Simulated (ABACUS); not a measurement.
## TiAl₃: single-point calculation at one volume of an equation of state (part 1 of 2)

System: TiAl₃ (I4/mmm, 4 atoms in the cell).
Method: Kohn-Sham DFT of a periodic cell, WC, unnamed-code NC PBE, no spin polarisation (ABACUS 3.10.1).

The structure derives from a Materials Project entry. It belongs to a series of runs on one base structure; here: volume scaled by 1.06.

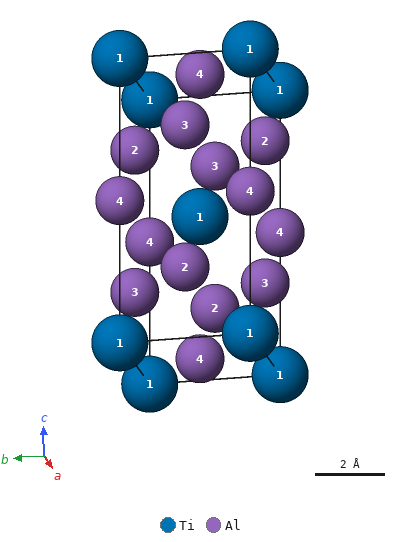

**Figure 1.** The structure as given in the input (spheres-only view of the cell 2 times as large as that of the calculation, set on its symmetry axes, seen at an oblique angle; atoms are numbered from 1 in the order of the input).

**Input file**
```python
"""ABACUS run from a structure file: ASE reads it, the script writes STRU, KPT and INPUT."""
import re
import subprocess
from ase.io import read
from ase.units import Bohr

atoms = read("TiAl3.cif")
atoms = atoms[(-atoms.numbers).argsort(kind="stable")]  # ABACUS lists atoms element by element
pseudo = {'Ti': 'Ti.upf', 'Al': 'Al.upf'}
orbital = {}
magmoms = None
kmesh = [8, 8, 8]
params = {
    'suffix': 'TiAl3',
    'calculation': 'scf',
    'basis_type': 'pw',
    'pseudo_dir': './',
    'symmetry': 1,
    'dft_functional': 'wc',
    'ecutwfc': 85,
    'pseudo_rcut': 7,
    'nspin': 1,
    'nbands': 15,
    'ks_solver': 'dav',
    'smearing_method': 'fd',
    'smearing_sigma': 0.00367493,
    'scf_thr': 1e-08,
    'scf_nmax': 100,
    'mixing_type': 'broyden',
    'mixing_beta': 0.7,
    'cal_force': 1,
    'cal_stress': 1,
    'kpar': 4,
}

symbols = atoms.get_chemical_symbols()
elements = list(dict.fromkeys(symbols))
lines = ["ATOMIC_SPECIES"] + [f"{e} {atoms.get_masses()[symbols.index(e)]:.4f} {pseudo[e]}" for e in elements]
if orbital:
    lines += ["", "NUMERICAL_ORBITAL"] + [orbital[e] for e in elements]
lines += ["", "LATTICE_CONSTANT", f"{1 / Bohr:.10f}", "", "LATTICE_VECTORS"]
lines += [" ".join(f"{x:.10f}" for x in v) for v in atoms.cell]
lines += ["", "ATOMIC_POSITIONS", "Direct"]
for e in elements:
    lines += ["", e, "0.0", str(symbols.count(e))]
    for i, p in enumerate(atoms.get_scaled_positions(wrap=False)):
        if symbols[i] == e:
            mag = "" if magmoms is None else " mag " + " ".join(str(x) for x in (magmoms[i] if isinstance(magmoms[i], list) else [magmoms[i]]))
            lines.append(" ".join(f"{x:.10f}" for x in p) + " 1 1 1" + mag)
open("STRU", "w").write("\n".join(lines) + "\n")
open("KPT", "w").write("K_POINTS\n0\nGamma\n%d %d %d 0 0 0\n" % tuple(kmesh))
open("INPUT", "w").write("INPUT_PARAMETERS\n" + "".join(f"{k:<20s}{v}\n" for k, v in params.items()))

done = subprocess.run(['mpirun', '-np', '4', 'abacus'])
if done.returncode:
    raise SystemExit(done.returncode)
log = open("OUT.TiAl3/running_scf.log").read()
print("final energy (eV):", re.findall(r"FINAL_ETOT_IS (\S+)", log))
```

**File TiAl3.cif**
```
data_TiAl3
_cell_length_a 5.16177755
_cell_length_b 5.16177755
_cell_length_c 5.16177755
_cell_angle_alpha 135.64174460
_cell_angle_beta 135.64174460
_cell_angle_gamma 64.53469261
_space_group_name_H-M_alt 'P1'
_space_group_name_Hall 'P 1'
_space_group_IT_number 1
loop_
_space_group_symop_operation_xyz
'x,y,z'
loop_
_atom_site_label
_atom_site_type_symbol
_atom_site_symmetry_multiplicity
_atom_site_Wyckoff_symbol
_atom_site_fract_x
_atom_site_fract_y
_atom_site_fract_z
_atom_site_occupancy
Ti1 Ti 1 a 0.0000000000 0.0000000000 0.0000000000 1
Al1 Al 1 a 0.2500000000 0.7500000000 0.5000000000 1
Al2 Al 1 a 0.7500000000 0.2500000000 0.5000000000 1
Al3 Al 1 a 0.5000000000 0.5000000000 0.0000000000 1
```

**File INPUT**
```
INPUT_PARAMETERS
suffix              TiAl3
calculation         scf
basis_type          pw
pseudo_dir          ./
symmetry            1
dft_functional      wc
ecutwfc             85
pseudo_rcut         7
nspin               1
nbands              15
ks_solver           dav
smearing_method     fd
smearing_sigma      0.00367493
scf_thr             1e-08
scf_nmax            100
mixing_type         broyden
mixing_beta         0.7
cal_force           1
cal_stress          1
kpar                4
```

**File STRU**
```
ATOMIC_SPECIES
Ti 47.8670 Ti.upf
Al 26.9815 Al.upf

LATTICE_CONSTANT
1.8897261258

LATTICE_VECTORS
5.1617775500 0.0000000000 0.0000000000
2.2193811152 4.6602891478 0.0000000000
-3.6905793328 -2.3301445740 2.7557209453

ATOMIC_POSITIONS
Direct

Ti
0.0
1
0.0000000000 0.0000000000 0.0000000000 1 1 1

Al
0.0
3
0.2500000000 0.7500000000 0.5000000000 1 1 1
0.7500000000 0.2500000000 0.5000000000 1 1 1
0.5000000000 0.5000000000 0.0000000000 1 1 1
```

**File KPT**
```
K_POINTS
0
Gamma
8 8 8 0 0 0
```

Command:
```bash
OMP_NUM_THREADS=1 python run_abacus.py > log
```

**Output**
```
ABACUS v3.10.1

               Atomic-orbital Based Ab-initio Computation at UStc

 ------------------------------------------------------------------------------------

 READING GENERAL INFORMATION
                           global_out_dir = OUT.TiAl3/
                           global_in_card = INPUT
                               pseudo_dir = ./
                              orbital_dir =
                                    DSIZE = 4
                                    GSIZE = 1

 READING UNITCELL INFORMATION
                                    ntype = 2
                  lattice constant (Bohr) = 1.88973
              lattice constant (Angstrom) = 1

 READING ATOM TYPE 1
                               atom label = Ti
                      L=0, number of zeta = 1
                      L=1, number of zeta = 1
                      L=2, number of zeta = 1
             number of atom for this type = 1

 READING ATOM TYPE 2
                               atom label = Al
                      L=0, number of zeta = 1
                      L=1, number of zeta = 1
                      L=2, number of zeta = 1
             number of atom for this type = 3

                        TOTAL ATOM NUMBER = 4
DIRECT COORDINATES
    atom                   x                   y                   z     mag                  vx                  vy                  vz
taud_Ti1            0.0000000000        0.0000000000        0.0000000000  0.0000        0.0000000000        0.0000000000        0.0000000000
taud_Al1            0.2500000000        0.7500000000        0.5000000000  0.0000        0.0000000000        0.0000000000        0.0000000000
taud_Al2            0.7500000000        0.2500000000        0.5000000000  0.0000        0.0000000000        0.0000000000        0.0000000000
taud_Al3            0.5000000000        0.5000000000        0.0000000000  0.0000        0.0000000000        0.0000000000        0.0000000000

                          Volume (Bohr^3) = 447.346
                             Volume (A^3) = 66.2898

 Lattice vectors: (Cartesian coordinate: in unit of a_0)
             +5.16178                  +0                  +0
             +2.21938            +4.66029                  +0
             -3.69058            -2.33014            +2.75572
 Reciprocal vectors: (Cartesian coordinate: in unit of 2 pi/a_0)
            +0.193732          -0.0922613           +0.181441
                   -0           +0.214579           +0.181441
                   +0                  -0           +0.362881
 The esolver type has been set to : ksdft_pw

                PAO radial cut off (Bohr) = 7

 Read in pseudopotential file is Ti.upf
                     pseudopotential type = NC
          exchange-correlation functional = PBE
                 nonlocal core correction = 1
                        valence electrons = 12
                                     lmax = 2
                           number of zeta = 4
                     number of projectors = 6
                           L of projector = 0
                           L of projector = 0
                           L of projector = 1
                           L of projector = 1
                           L of projector = 2
                           L of projector = 2
 XC functional updated to : wc
          exchange-correlation functional = WC
                PAO radial cut off (Bohr) = 7

 Read in pseudopotential file is Al.upf
                     pseudopotential type = NC
          exchange-correlation functional = PBE
                 nonlocal core correction = 1
                        valence electrons = 3
                                     lmax = 2
                           number of zeta = 2
                     number of projectors = 6
                           L of projector = 0
                           L of projector = 0
                           L of projector = 1
                           L of projector = 1
                           L of projector = 2
                           L of projector = 2
 XC functional updated to : wc
          exchange-correlation functional = WC
     initial pseudo atomic orbital number = 22

 SETUP THE ELECTRONS NUMBER
            electron number of element Ti = 12
      total electron number of element Ti = 12
            electron number of element Al = 3
      total electron number of element Al = 9
            AUTOSET number of electrons:  = 21
                           occupied bands = 11
                                   NBANDS = 15
                                   NLOCAL = 36

%%%%%%%%%%%%%%%%%%%%%%%%%%%%%%%%%%%%%%%%%%%%%%%%%%%%%%%%%%%%%%%%%%%%%%%%%%%%%%%%%%%%%%%%%%%%%%%%%%%%%%%%%%
 Warning: the number of valence electrons in pseudopotential > 4 for Ti: [Ar] 3d2 4s2
 Pseudopotentials with additional electrons can yield (more) accurate outcomes, but may be less efficient.
 If you're confident that your chosen pseudopotential is appropriate, you can safely ignore this warning.
%%%%%%%%%%%%%%%%%%%%%%%%%%%%%%%%%%%%%%%%%%%%%%%%%%%%%%%%%%%%%%%%%%%%%%%%%%%%%%%%%%%%%%%%%%%%%%%%%%%%%%%%%%

 SETUP THE PLANE WAVE BASIS
 energy cutoff for charge/potential (unit:Ry) = 340
            fft grid for charge/potential = [ 60, 60, 60 ]
                        fft grid division = [ 1, 1, 1 ]
        big fft grid for charge/potential = [ 60, 60, 60 ]
                                     nbxx = 216000
                                     nrxx = 216000

 SETUP PLANE WAVES FOR CHARGE/POTENTIAL
                    number of plane waves = 47413
                         number of sticks = 2323

 PARALLEL PW FOR CHARGE/POTENTIAL
     PROC   COLUMNS(POT)             PW
        1           2323          47413
 --------------- sum -------------------
        1           2323          47413
                            number of |g| = 2843
                                  max |g| = 30.7496
                                  min |g| = 0

----------- Double Check Mixing Parameters Begin ------------
mixing_type: broyden
mixing_beta: 0.7
mixing_gg0: 1
mixing_gg0_min: 0.1
mixing_ndim: 8
----------- Double Check Mixing Parameters End ------------

 LATTICE VECTORS: (CARTESIAN COORDINATE: IN UNIT OF A0)
             +5.16178                  +0                  +0
             +2.21938            +4.66029                  +0
             -3.69058            -2.33014            +2.75572
                       right hand lattice = 1
                                   NORM_A = 5.16178
                                   NORM_B = 5.16178
                                   NORM_C = 5.16178
                           ALPHA (DEGREE) = 135.642
                           BETA  (DEGREE) = 135.642
                           GAMMA (DEGREE) = 64.5347

 The lattice vectors have been changed (STRU_SIMPLE.cif)

(for optimal symmetric configuration:)
                             BRAVAIS TYPE = 6
                     BRAVAIS LATTICE NAME = 06. Tetrogonal I (body-centered)
                                    ibrav = 6
                                    IBRAV = 6
                                  BRAVAIS = BODY CENTERED TETROGONAL CELL
                       LATTICE CONSTANT A = 3.89718
                                C/A RATIO = 2.23989
Original cell was already a primitive cell.
                        ROTATION MATRICES = 16
              PURE POINT GROUP OPERATIONS = 16
                   SPACE GROUP OPERATIONS = 16
                              POINT GROUP = D_4h
               POINT GROUP IN SPACE GROUP = D_4h

 SETUP K-POINTS
                                    nspin = 1
                   Input type of k points = Monkhorst-Pack(Gamma)
                                   nkstot = 512
                       right hand lattice = 1
(for reciprocal lattice: )
                             BRAVAIS TYPE = 6
                     BRAVAIS LATTICE NAME = 06. Tetrogonal I (body-centered)
                                    ibrav = 6
                       right hand lattice = 1
(for k-lattice: )
                             BRAVAIS TYPE = 6
                     BRAVAIS LATTICE NAME = 06. Tetrogonal I (body-centered)
                                    ibrav = 6
                       right hand lattice = 1
                        ROTATION MATRICES = 16
                               nkstot_ibz = 59
K-POINTS REDUCTION ACCORDING TO SYMMETRY
     IBZ    DIRECT_X    DIRECT_Y    DIRECT_Z  WEIGHT  ibz2bz
       1  0.00000000  0.00000000  0.00000000  0.0020       0
       2 -0.12500000  0.00000000  0.12500000  0.0156       1
       3 -0.25000000  0.00000000  0.25000000  0.0156       2
       4 -0.37500000  0.00000000  0.37500000  0.0156       3
       5  0.50000000  0.00000000  0.50000000  0.0078       4
       6 -0.12500000 -0.12500000  0.25000000  0.0156       9
       7 -0.12500000 -0.25000000  0.37500000  0.0312      10
       8  0.37500000  0.12500000  0.50000000  0.0312      11
       9  0.50000000  0.12500000  0.37500000  0.0312      12
      10 -0.12500000  0.37500000 -0.25000000  0.0312      13
      11 -0.25000000  0.12500000  0.12500000  0.0312      14
      12 -0.12500000  0.12500000  0.00000000  0.0078      15
      13  0.25000000  0.25000000  0.50000000  0.0156      18
      14  0.37500000  0.25000000  0.37500000  0.0312      19
      15  0.50000000  0.25000000  0.25000000  0.0312      20
      16 -0.25000000  0.37500000 -0.12500000  0.0312      21
      17 -0.25000000  0.25000000  0.00000000  0.0078      22
      18  0.37500000  0.37500000  0.25000000  0.0156      27
      19  0.50000000  0.37500000  0.12500000  0.0312      28
      20 -0.37500000  0.37500000  0.00000000  0.0078      29
      21  0.50000000  0.50000000  0.00000000  0.0039      36
      22 -0.12500000  0.37500000 -0.12500000  0.0156      73
      23  0.50000000  0.12500000  0.25000000  0.0312      74
      24  0.37500000  0.12500000  0.37500000  0.0156      75
      25 -0.12500000  0.12500000  0.12500000  0.0078      79
      26  0.25000000  0.25000000  0.37500000  0.0156      82
      27  0.37500000  0.25000000  0.25000000  0.0312      83
      28  0.50000000  0.25000000  0.12500000  0.0156      84
      29 -0.25000000  0.25000000  0.12500000  0.0156      86
      30 -0.25000000  0.12500000  0.25000000  0.0156      87
[... 29 further k points ...]

                               nkstot now = 59
[... K-POINTS DIRECT COORDINATES: 59 rows ...]

           k-point number in this process = 15
       minimum distributed K point number = 14
[... stars of the k points ...]

[... K-POINTS CARTESIAN COORDINATES: 15 rows ...]

[... K-POINTS DIRECT COORDINATES: 15 rows ...]

 SETUP PLANE WAVES FOR WAVE FUNCTIONS
     energy cutoff for wavefunc (unit:Ry) = 85
              fft grid for wave functions = [ 60, 60, 60 ]
                    number of plane waves = 7983
                         number of sticks = 703

 PARALLEL PW FOR WAVE FUNCTIONS
     PROC   COLUMNS(POT)             PW
        1            703           7983
 --------------- sum -------------------
        1            703           7983

 SETUP NONLOCAL PSEUDOPOTENTIALS IN PLANE WAVE BASIS
 Ti non-local projectors:
 projector 1 L=0
 projector 2 L=0
 projector 3 L=1
 projector 4 L=1
 projector 5 L=2
 projector 6 L=2
 Al non-local projectors:
 projector 1 L=0
 projector 2 L=0
 projector 3 L=1
 projector 4 L=1
 projector 5 L=2
 projector 6 L=2
      TOTAL NUMBER OF NONLOCAL PROJECTORS = 72

 Init Non-Local PseudoPotential table :
 Init Non-Local-Pseudopotential done.

                                     npwx = 5932

 Make real space PAO into reciprocal space.
       max mesh points in Pseudopotential = 701
     dq(describe PAO in reciprocal space) = 0.01
                                    max q = 1111

 number of pseudo atomic orbitals for Ti is 4
WARNING: norm of atomic wavefunction # 3 of atomic type Ti is 0.999499, renormalized
WARNING: norm of atomic wavefunction # 4 of atomic type Ti is 0.990412, renormalized
```
